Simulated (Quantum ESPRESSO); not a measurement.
# InP (F-43m): phonons by level of theory, part 2 of 4

Aim: how far do the phonons of InP (F-43m) hang on the functional and the potentials?

Quantum ESPRESSO 7.5; DFT LDA, scalar-relativistic, plane waves, PseudoDojo norm-conserving pseudopotentials.

So far. Step 2 (A probe with smearing): A gap of 0.48 eV opens on this mesh, so the crystal is taken as an insulator; the start stands at -1.4 GPa. Step 4 (Self-consistent run for the response): The cell stands at -0.001 GPa, close enough for phonons.

The database entry behind the starting cell differs from later determinations by our own check (0.1 to 0.3 % short, probably kX units), so it need not match the best structure at ambient conditions.

## 5. Zone-centre response

At q = 0 one unit cell holds all displacements; symmetry groups them into irreducible representations that are solved one by one. The response to a field gives ε∞ and the Born charges, which polar modes need.

ph.in

```
phonons
&inputph
   prefix = 'x'
   outdir = './tmp'
   fildyn = 'g.dyn'
   tr2_ph = 1.0d-18
   epsil = .true.
/
0.000000000000 0.000000000000 0.000000000000
```

Started as:

```bash
$ OMP_NUM_THREADS=1 mpirun -n 4 ph.x -nk 4 -in ph.in > ph.out
```

The log of the run:

```text
[banners, grids, parts of the stress and lines that vanish by symmetry left out]
[banner, memory and clock lines left out]
Program PHONON v.7.5

     ./tmp/x.save/

     IMPORTANT: XC functional enforced from input :
     Exchange-correlation= PW
                           (   1   4   0   0   0   0   0)
     Any further DFT definition will be discarded
     Please, verify this is what you really want

     G-vector sticks info

     Reading collected, re-writing distributed wavefunctions in ./tmp/

     Number and degeneracy of irreps per q-point
       N         xq(1)         xq(2)         xq(3)   N irreps
       1   0.000000000   0.000000000   0.000000000       2
        3   3

     Calculation of q =    0.0000000   0.0000000   0.0000000

     phonons

     bravais-lattice index     =            0
     lattice parameter (alat)  =       7.7804  a.u.
     unit-cell volume          =     333.0308 (a.u.)^3
     number of atoms/cell      =            2
     number of atomic types    =            2
     kinetic-energy cut-off    =      70.0000  Ry
     charge density cut-off    =     280.0000  Ry
     convergence threshold     =      1.0E-18
     beta                      =       0.7000
     number of iterations used =            4
     Exchange-correlation= PW
                           (   1   4   0   0   0   0   0)

     celldm(1)=    7.78036  celldm(2)=    0.00000  celldm(3)=    0.00000
     celldm(4)=    0.00000  celldm(5)=    0.00000  celldm(6)=    0.00000

     crystal axes: (cart. coord. in units of alat)
               a(1) = (  0.0000  0.7071  0.7071 )
               a(2) = (  0.7071  0.0000  0.7071 )
               a(3) = (  0.7071  0.7071  0.0000 )

     reciprocal axes: (cart. coord. in units 2 pi/alat)
               b(1) = ( -0.7071  0.7071  0.7071 )
               b(2) = (  0.7071 -0.7071  0.7071 )
               b(3) = (  0.7071  0.7071 -0.7071 )

     Atoms inside the unit cell:

     Cartesian axes

     site n.  atom      mass           positions (alat units)
        1  In    114.8180   tau(    1) = (    0.00000    0.00000    0.00000  )
        2  P      30.9738   tau(    2) = (    0.35355    0.35355    0.35355  )

     Computing dynamical matrix for
                    q = (   0.0000000   0.0000000   0.0000000 )

     25 Sym.Ops. (with q -> -q+G )

     G cutoff =  429.3366  (  26301 G-vectors)     FFT grid: ( 45, 45, 45)
     number of k points=    47
                       cart. coord. in units 2pi/alat
        k(    1) = (   0.0000000   0.0000000   0.0000000), wk =   0.0020000
        k(    2) = (   0.0707107   0.0707107  -0.0707107), wk =   0.0160000
        k(    3) = (   0.1414214   0.1414214  -0.1414214), wk =   0.0160000
        [... further k-points left out ...]

     PseudoPot. # 1 for In read from file:
     ./pseudo/In.upf
     Pseudo is Norm-conserving + core correction, Zval = 13.0
     Using radial grid of 1894 points,  6 beta functions with:
                l(1) =   0
                l(2) =   0
                l(3) =   1
                l(4) =   1
                l(5) =   2
                l(6) =   2

     PseudoPot. # 2 for P  read from file:
     ./pseudo/P.upf
     Pseudo is Norm-conserving + core correction, Zval =  5.0
     Using radial grid of 1298 points,  6 beta functions with:
                l(1) =   0
                l(2) =   0
                l(3) =   1
                l(4) =   1
                l(5) =   2
                l(6) =   2

     Mode symmetry, T_d (-43m)  point group:

     Electric field:
     Dielectric constant
     Born effective charges as d Force / d E

     Atomic displacements:
     There are    2 irreducible representations

     Representation     1      3 modes -  To be done

     Representation     2      3 modes -  To be done

     Alpha used in Ewald sum =   2.8000

     Electric Fields Calculation

      iter #   1   av.it.:   8.6
      thresh= 1.000E-02 alpha_mix =  0.700 |ddv_scf|^2 =  1.730E-07

      iter #   2   av.it.:  15.7
      thresh= 4.160E-05 alpha_mix =  0.700 |ddv_scf|^2 =  1.650E-08

      iter #   3   av.it.:  15.7
      thresh= 1.285E-05 alpha_mix =  0.700 |ddv_scf|^2 =  2.708E-10

      iter #   4   av.it.:  16.3
      thresh= 1.645E-06 alpha_mix =  0.700 |ddv_scf|^2 =  4.114E-11

      iter #   5   av.it.:  15.7
      thresh= 6.414E-07 alpha_mix =  0.700 |ddv_scf|^2 =  8.320E-13

      iter #   6   av.it.:  15.2
      thresh= 9.121E-08 alpha_mix =  0.700 |ddv_scf|^2 =  1.159E-14

      iter #   7   av.it.:  15.6
      thresh= 1.076E-08 alpha_mix =  0.700 |ddv_scf|^2 =  2.446E-16

      iter #   8   av.it.:  15.9
      thresh= 1.564E-09 alpha_mix =  0.700 |ddv_scf|^2 =  4.654E-19

     End of electric fields calculation

          Dielectric constant in cartesian axis

          (      14.633292842       0.000000000       0.000000000 )
          (      -0.000000000      14.633292842      -0.000000000 )
          (      -0.000000000      -0.000000000      14.633292842 )

          Effective charges (d Force / dE) in cartesian axis without acoustic sum rule applied (asr)

           atom    1  In    Mean Z*:        2.47861
      Ex  (        2.47861        0.00000       -0.00000 )
      Ey  (        0.00000        2.47861       -0.00000 )
      Ez  (        0.00000       -0.00000        2.47861 )
           atom    2  P     Mean Z*:       -2.53302
      Ex  (       -2.53302       -0.00000        0.00000 )
      Ey  (        0.00000       -2.53302        0.00000 )
      Ez  (       -0.00000        0.00000       -2.53302 )

          Effective charges Sum: Mean:       -0.05440
             -0.05440        0.00000        0.00000
              0.00000       -0.05440        0.00000
             -0.00000        0.00000       -0.05440

          Effective charges (d Force / dE) in cartesian axis with asr applied:
           atom    1  In    Mean Z*:        2.50581
      E*x (        2.50581        0.00000       -0.00000 )
      E*y (        0.00000        2.50581       -0.00000 )
      E*z (        0.00000       -0.00000        2.50581 )
           atom    2  P     Mean Z*:       -2.50581
      E*x (       -2.50581       -0.00000        0.00000 )
      E*y (       -0.00000       -2.50581        0.00000 )
      E*z (       -0.00000        0.00000       -2.50581 )

     Representation #   1 modes #   1   2   3

     Self-consistent Calculation

      iter #   1   av.it.:   7.0
      thresh= 1.000E-02 alpha_mix =  0.700 |ddv_scf|^2 =  5.451E-08

      iter #   2   av.it.:  16.0
      thresh= 2.335E-05 alpha_mix =  0.700 |ddv_scf|^2 =  6.567E-09

      iter #   3   av.it.:  15.9
      thresh= 8.104E-06 alpha_mix =  0.700 |ddv_scf|^2 =  8.615E-11

      iter #   4   av.it.:  16.3
      thresh= 9.282E-07 alpha_mix =  0.700 |ddv_scf|^2 =  1.096E-11

      iter #   5   av.it.:  16.1
      thresh= 3.310E-07 alpha_mix =  0.700 |ddv_scf|^2 =  3.899E-14

      iter #   6   av.it.:  15.9
      thresh= 1.975E-08 alpha_mix =  0.700 |ddv_scf|^2 =  2.971E-16

[...]
End of self-consistent calculation

     Convergence has been achieved

     Representation #   2 modes #   4   5   6

     Self-consistent Calculation

[...]
iter #   3   av.it.:  16.1
      thresh= 7.660E-05 alpha_mix =  0.700 |ddv_scf|^2 =  4.237E-10

      iter #   4   av.it.:  16.2
      thresh= 2.058E-06 alpha_mix =  0.700 |ddv_scf|^2 =  7.915E-12

      iter #   5   av.it.:  15.3
      thresh= 2.813E-07 alpha_mix =  0.700 |ddv_scf|^2 =  7.370E-13

      iter #   6   av.it.:  15.9
      thresh= 8.585E-08 alpha_mix =  0.700 |ddv_scf|^2 =  3.716E-15

      iter #   7   av.it.:  15.4
      thresh= 6.096E-09 alpha_mix =  0.700 |ddv_scf|^2 =  1.100E-16

      iter #   8   av.it.:  15.9
      thresh= 1.049E-09 alpha_mix =  0.700 |ddv_scf|^2 =  1.699E-18

      iter #   9   av.it.:  15.7
      thresh= 1.304E-10 alpha_mix =  0.700 |ddv_scf|^2 =  7.026E-20

     End of self-consistent calculation

     Convergence has been achieved

     Number of q in the star =    1
     List of q in the star:
          1   0.000000000   0.000000000   0.000000000

          Dielectric constant in cartesian axis

          (      14.633292842       0.000000000       0.000000000 )
          (      -0.000000000      14.633292842      -0.000000000 )
          (      -0.000000000      -0.000000000      14.633292842 )

          Effective charges (d Force / dE) in cartesian axis without acoustic sum rule applied (asr)

           atom    1  In    Mean Z*:        2.47861
      Ex  (        2.47861        0.00000       -0.00000 )
      Ey  (        0.00000        2.47861       -0.00000 )
      Ez  (        0.00000       -0.00000        2.47861 )
           atom    2  P     Mean Z*:       -2.53302
      Ex  (       -2.53302       -0.00000        0.00000 )
      Ey  (        0.00000       -2.53302        0.00000 )
      Ez  (       -0.00000        0.00000       -2.53302 )

          Effective charges Sum: Mean:       -0.05440
             -0.05440        0.00000        0.00000
              0.00000       -0.05440        0.00000
             -0.00000        0.00000       -0.05440

          Effective charges (d Force / dE) in cartesian axis with asr applied:
           atom    1  In    Mean Z*:        2.50581
      E*x (        2.50581        0.00000       -0.00000 )
      E*y (        0.00000        2.50581       -0.00000 )
      E*z (        0.00000       -0.00000        2.50581 )
           atom    2  P     Mean Z*:       -2.50581
      E*x (       -2.50581       -0.00000        0.00000 )
      E*y (       -0.00000       -2.50581        0.00000 )
      E*z (       -0.00000        0.00000       -2.50581 )

     Diagonalizing the dynamical matrix

     q = (    0.000000000   0.000000000   0.000000000 )

 **************************************************************************
     freq (    1) =       0.039983 [THz] =       1.333685 [cm-1]
     freq (    2) =       0.039983 [THz] =       1.333685 [cm-1]
     freq (    3) =       0.039983 [THz] =       1.333685 [cm-1]
     freq (    4) =       9.120167 [THz] =     304.216015 [cm-1]
     freq (    5) =       9.120167 [THz] =     304.216015 [cm-1]
     freq (    6) =       9.120167 [THz] =     304.216015 [cm-1]
 **************************************************************************

     Mode symmetry, T_d (-43m)  point group:

     freq (   1-   3) =          1.3  [cm-1]   --> T_2  G_15 P_4   I+R
     freq (   4-   6) =        304.2  [cm-1]   --> T_2  G_15 P_4   I+R
```

Elapsed: 9.7 min, on 4 MPI ranks of Intel Xeon at 2.50GHz (Skylake/Cascade Lake), shared host.

This step gave:

```
miss of the charge sum rule                                       : 0.05441 e
largest acoustic frequency at the zone centre before the sum rule : 1.33 cm⁻¹
highest optical zone-centre mode (no LO-TO term)                  : 304.2 cm⁻¹
lowest optical zone-centre mode                                   : 304.2 cm⁻¹
mean high-frequency dielectric constant                           : 14.63
largest Born charge in size (third of the trace)                  : 2.533 e
```

Born charge (rows field, columns displacement), before the sum rule (e), principal values of the symmetric part by kind of site:

```csv
atom,atoms with these values,low,middle,high,mean
In1,1,2.48,2.48,2.48,2.48
P2,1,-2.53,-2.53,-2.53,-2.53
```

In full for P2:

```
-2.53  0.00  0.00
 0.00 -2.53  0.00
 0.00  0.00 -2.53
```

High-frequency dielectric tensor:

```
14.63  0.00  0.00
 0.00 14.63  0.00
 0.00  0.00 14.63
```

The acoustic modes at Γ come out as far as 1.3 cm⁻¹ from zero, where they should vanish, a small numerical error; the Born charges miss their sum rule by 0.054 e, too much: mesh or cutoff is short for the field response.

## 6. Modes with the sum rule

A rigid shift of the crystal must cost nothing, but grids and finite bases break this; the acoustic sum rule is imposed before the matrix is diagonalised again. With Born charges the intensities follow, and the static dielectric tensor.

dynmat.in

```
&input
   fildyn = 'g.dyn'
   asr = 'simple'
   fileig = 'dynmat.eig'
   lperm = .true.
/
```

Started as:

```bash
$ dynmat.x -in dynmat.in > dynmat.out
```

The log of the run:

```text
[banner, memory and clock lines left out]
Program DYNMAT v.7.5

     Reading Dynamical Matrix from file g.dyn
     ...Force constants read
     ...epsilon and Z* read
     A direction for q was not specified:TO-LO splitting will be absent

     Polarizability (A^3 units)
     multiply by 0.180361 for Clausius-Mossotti correction
        53.540045   -0.000000   -0.000000
         0.000000   53.540045   -0.000000
         0.000000   -0.000000   53.540045

     IR activities are in (D/A)^2/amu units

# mode   [cm-1]    [THz]      IR
    1     -0.00   -0.0000    0.0000
    2      0.00    0.0000    0.0000
    3      0.00    0.0000    0.0000
    4    304.21    9.1201    5.9388
    5    304.21    9.1201    5.9388
    6    304.21    9.1201    5.9388

Electronic dielectric permittivity tensor (relative, adimensional)
        14.633293   -0.000000   -0.000000
         0.000000   14.633293   -0.000000
         0.000000   -0.000000   14.633293

 ... with zone-center polar mode contributions
        17.406629   -0.000000    0.000000
        -0.000000   17.406629    0.000000
         0.000000    0.000000   17.406629
```

The job ended after 0.72 s (1 thread).

Numbers from this step:

| Item | Value |
| --- | --- |
| mean static dielectric constant | 17.41 |

Unit eigenvectors of the mass-weighted matrix after the sum rule; no LO-TO term. The modes at Γ (shares of kinetic energy by element, %):

```csv
mode,frequency (cm⁻¹),symmetry,In %,P %
1,0.0,acoustic,79,21
2,0.0,acoustic,79,21
3,0.0,acoustic,79,21
4,304.2,T2,21,79
5,304.2,T2,21,79
6,304.2,T2,21,79
```

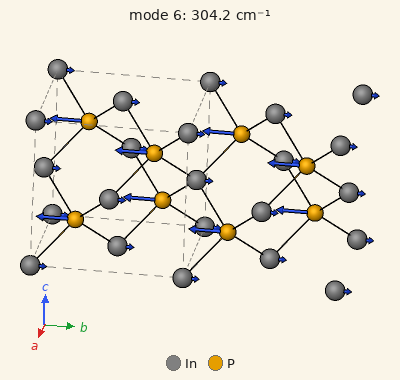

Displacement patterns of mode 6 at Γ; arrows are exaggerated. Bonds to atoms that aren't drawn are left out. 1×2×1 conventional cells are drawn. Some periodic images of atoms are drawn too.

Degenerate modes summed, no LO-TO term. Lines of the infrared spectrum (strongest = 100):

```csv
position (cm⁻¹),lines merged,label,"IR intensity, relative"
304,3,T2,100
```

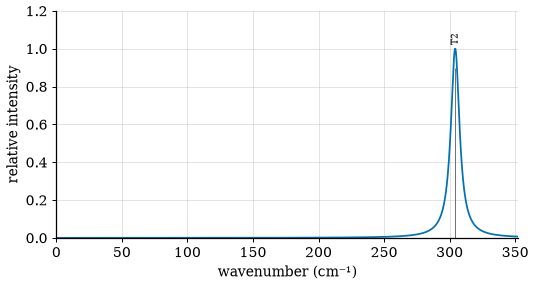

The infrared spectrum, broadened with Lorentzians of width 8 cm⁻¹; bars mark the lines.

Static dielectric tensor (ions relaxed, fixed cell):

```
17.41  0.00  0.00
 0.00 17.41  0.00
 0.00  0.00 17.41
```

The rule moves no optical mode by more than 0.1 cm⁻¹.

## 7. The LO-TO splitting (1 0 0)

A longitudinal polar mode sets up a macroscopic field that stiffens it; the term hangs on the direction from which q goes to zero.

dynmat.in

```
&input
   fildyn = 'g.dyn'
   asr = 'simple'
   fileig = 'dynmat.eig'
   q(1) = 1.0
   q(2) = 0.0
   q(3) = 0.0
/
```

Started as:

```bash
$ dynmat.x -in dynmat.in > dynmat.out
```

The log of the run:

```text
[banner, memory and clock lines left out]
Program DYNMAT v.7.5

     Reading Dynamical Matrix from file g.dyn
     ...Force constants read
     ...epsilon and Z* read

     Polarizability (A^3 units)
     multiply by 0.180361 for Clausius-Mossotti correction
        53.540045   -0.000000   -0.000000
         0.000000   53.540045   -0.000000
         0.000000   -0.000000   53.540045

     IR activities are in (D/A)^2/amu units

# mode   [cm-1]    [THz]      IR
    1     -0.00   -0.0000    0.0000
    2      0.00    0.0000    0.0000
    3      0.00    0.0000    0.0000
    4    304.21    9.1201    5.9388
    5    304.21    9.1201    5.9388
    6    331.79    9.9469    5.9388
```

It took 0.64 s on 1 thread.

Read from the output:

* highest mode moved by the LO-TO term: 331.8 cm⁻¹

Zone-centre frequencies as printed; negative means imaginary. Modes:

```csv
mode,frequency (cm⁻¹)
1,0
2,0
3,0
4,304.2
5,304.2
6,331.8
```

The field moves one mode, from 304 to 332 cm⁻¹; the others stay.

## 8. Relaxing the cell and atoms, PBE, PseudoDojo NC

Each level has its own equilibrium cell, and frequencies belong to that cell.

The potential files change with the level, under the same file names as before.

This step: DFT PBE, scalar-relativistic, plane waves, PseudoDojo norm-conserving pseudopotentials (Quantum ESPRESSO 7.5).

relax.in

```
&control
   calculation = 'vc-relax'
   prefix = 'x'
   outdir = './tmp'
   pseudo_dir = './pseudo'
   tprnfor = .true.
   tstress = .true.
   forc_conv_thr = 2.0d-05
   etot_conv_thr = 1.0d-07
   nstep = 40
/
&system
   ibrav = 0
   nat = 2
   ntyp = 2
   ecutwfc = 84
   occupations = 'fixed'
   nbnd = 11
/
&electrons
   conv_thr = 1.0d-11
   mixing_beta = 0.7
   electron_maxstep = 100
/
&ions
/
&cell
   press_conv_thr = 0.2
/
ATOMIC_SPECIES
 In    114.8180  In.upf
 P      30.9738  P.upf
CELL_PARAMETERS angstrom
     0.000000000    2.911293188    2.911293188
     2.911293188    0.000000000    2.911293188
     2.911293188    2.911293188    0.000000000
ATOMIC_POSITIONS crystal
 In     0.000000000   0.000000000   0.000000000
 P      0.250000000   0.250000000   0.250000000
K_POINTS automatic
 8 8 8 0 0 0
```

Started as:

```bash
$ OMP_NUM_THREADS=1 mpirun -n 4 pw.x -nk 4 -in relax.in > relax.out
```

The log of the run:

```text
[banners, grids, parts of the stress and lines that vanish by symmetry left out]
[banner, memory and clock lines left out]
Program PWSCF v.7.5

[...]
kinetic-energy cutoff     =      84.0000  Ry
     charge density cutoff     =     336.0000  Ry
     scf convergence threshold =      1.0E-11
[...]
energy convergence thresh.=      1.0E-07
     force convergence thresh. =      2.0E-05
     press convergence thresh. =      2.0E-01
     Exchange-correlation= PBE
                           (   1   4   3   4   0   0   0)
[...]
24 Sym. Ops. (no inversion) found
[...]
number of k points=    29
[...]
End of self-consistent calculation
[...]
highest occupied, lowest unoccupied level (ev):     7.3981    8.2176
!    total energy              =    -146.78562162 Ry
[...]
convergence has been achieved in  10 iterations
[...]
kinetic-energy cutoff     =      84.0000  Ry
     charge density cutoff     =     336.0000  Ry
     scf convergence threshold =      1.0E-13
[...]
press convergence thresh. =      2.0E-01
     Exchange-correlation= PBE
                           (   1   4   3   4   0   0   0)
[...]
24 Sym. Ops. (no inversion) found
[...]
number of k points=    29
[...]
c_bands:  1 eigenvalues not converged
[...]
End of self-consistent calculation
[...]
highest occupied, lowest unoccupied level (ev):     6.5094    6.9423
!    total energy              =    -146.78945667 Ry
[...]
convergence has been achieved in  15 iterations
[...]
atom    1 type  1   force =     0.00000000    0.00000000   -0.00000000
     atom    2 type  2   force =    -0.00000000   -0.00000000    0.00000000
     Total force =     0.000000     Total SCF correction =     0.000000
[...]
total   stress  (Ry/bohr**3)                   (kbar)     P=        0.05
[...]
XML data file, charge density, pseudopotentials, collected wavefunctions
```

The job ended after 1.9 min (4 MPI ranks; 7.7 min of CPU time).

Step by step:

```csv
step,energy less that of the first step (eV),largest force (eV/Å),pressure (GPa),volume (Å³)
1,0.0000,0.0000,4.95,49.35
2,-0.0310,0.0000,3.00,50.61
3,-0.0488,0.0000,1.11,52.01
4,-0.0520,0.0000,0.08,52.88
5,-0.0521,0.0000,0.00,52.95
6,-0.0521,0.0000,0.00,52.95
7,-0.0522,0.0000,0.01,52.95
```

```csv
"conventional cell, symmetrised",before,after,change
a (Å),5.823,5.961,+2.4 %
b (Å),5.823,5.961,+2.4 %
c (Å),5.823,5.961,+2.4 %
volume (Å³/atom),24.68,26.48,+7.3 %
```

The relaxed structure:

```cif
data_structure
_symmetry_space_group_name_H-M 'P 1'
_symmetry_Int_Tables_number 1
_cell_length_a 4.2150
_cell_length_b 4.2150
_cell_length_c 4.2150
_cell_angle_alpha 60.000
_cell_angle_beta 60.000
_cell_angle_gamma 60.000
_cell_volume 52.95
loop_
_atom_site_label
_atom_site_type_symbol
_atom_site_fract_x
_atom_site_fract_y
_atom_site_fract_z
_atom_site_occupancy
In1 In 0.00000 0.00000 0.00000 1
P2 P 0.25000 0.25000 0.25000 1
```

This step gave:

* volume per atom: 26.48 Å³
* pressure: 0.005 GPa
* gap on the k-mesh: 0.4329 eV

The volume changes by +7.3 % from the cell with which this run began.

[end of part 2 of 4]

[Host names and launcher messages were left out of these logs when they were recorded.]

[Logs are printed without paths, hosts, clocks, repeated set-up lines and the standing remarks that a program may print on its own settings, such as how far it seeks lower states.]

[Hosts, paths, dates, database ids (printed as entryN), source tags and the programs' standing remarks are cut or masked in the printed files.]
